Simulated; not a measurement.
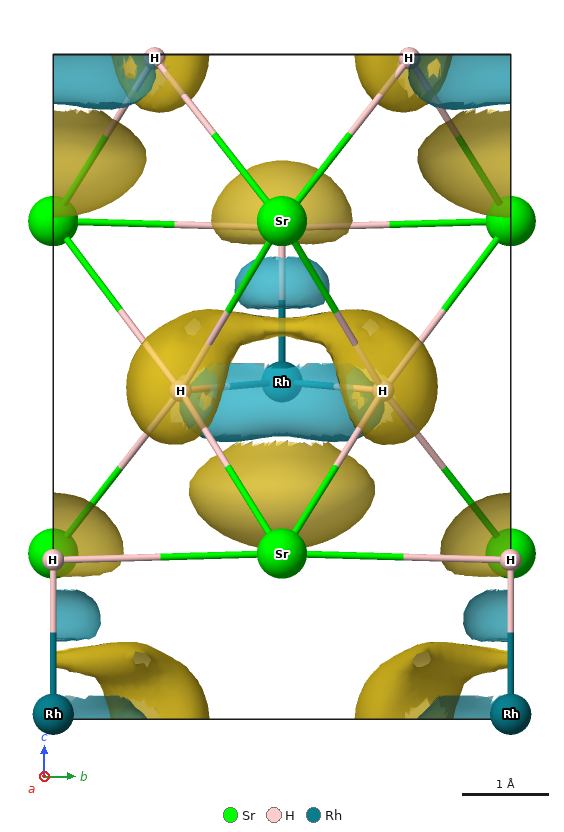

The picture shows: Sr2H5Rh. Density of the crystal less the densities of its Sr sublattice and of the rest (H and Rh), each computed alone with the atoms in place (the rest with spin, the Sr sublattice without): yellow surfaces at +0.03 and cyan ones at −0.03 e/Å³, in the conventional cell seen along the a axis (the regions close to the nuclei are left out). Cores are masked to 1.0 Å (Sr), 0.4 Å (H) and 0.9 Å (Rh).

Space group I4mm. The cell comes from a database of computed structures, not from a measurement.

These are results of DFT PBE, scalar-relativistic, plane waves, PAW, not measurements.

In a PAW calculation such maps are meaningful between the atoms, not at the nuclei.

Input

```
crystal:
  lattice:
    - [5.3367345854, 0.0, 0.0]
    - [0.0, 5.3367345854, 0.0]
    - [-2.6683672927, -2.6683672927, 3.878292465]
  atoms:
    - { symbol: Sr, position: [0.24936963, 0.74936963, 0.49873926] }
    - { symbol: Sr, position: [0.74936963, 0.24936963, 0.49873926] }
    - { symbol: H, position: [0.21575322, 0.7727806, 0.98853382] }
    - { symbol: H, position: [0.21575322, 0.21575322, 0.98853382] }
    - { symbol: H, position: [0.7727806, 0.7727806, 0.98853382] }
    - { symbol: H, position: [0.7727806, 0.21575322, 0.98853382] }
    - { symbol: H, position: [0.23949676, 0.23949676, 0.47899352] }
    - { symbol: Rh, position: [0.00769435, 0.00769435, 0.0153887] }
basis:
  ecutwfc: 420
  fft_grid_basis: typed
kpoints:
  mp_grid: { grid: [10, 10, 10] }
hamiltonian:
  xc: pbe
  pseudopotentials: { kind: paw }
scf:
  occupations: { method: gaussian, width: 0.05 }
output:
  forces: true
  stress: true
  eigenvalues: true
  bader: true
  write_density: true
  volumetric_format: npy
  elf: true
```

Command:

```sh
dft run input.yaml --threads 2 --pin off --max-ram 4096MiB --backend cpu --events-out ev --progress --plain --runs-dir out
```

The picture shows the conventional cell (a = 5.34 Å, b = 5.34 Å, c = 7.76 Å, α = 90.00°, β = 90.00°, γ = 90.00°).

Question: How does charge move when the Sr sublattice is put in?

Answer: Over the whole cell, outside the masked cores, the largest gain lies at the edge of the masked core of Rh, and the largest loss, 0.12 e/Å³, lies 0.7 Å from a hydrogen nucleus and 1.1 Å from a rhodium one.
- About 0.5 e is rearranged for each Sr atom.
- By Bader's partition Sr carries +1.42 e, so it gives electrons to the rest.

Question: How much energy binds the Sr sublattice to the rest, with both frozen?

Answer: E(crystal) − E(Sr sublattice) − E(rest) is −5.8 eV for each Sr atom (negative: bound). The references are the frozen sublattices, not the elements, so this isn't a formation energy. A moment in a sublattice run without spin would make it less negative.

Timing: 3 timed runs behind this (inputs of 2 to 8 atoms) needed 12 s to 2.3 min of wall time each, on 2 threads of Intel Xeon at 2.5 GHz (Skylake/Cascade Lake). The hosts were shared, and the program was a development build.
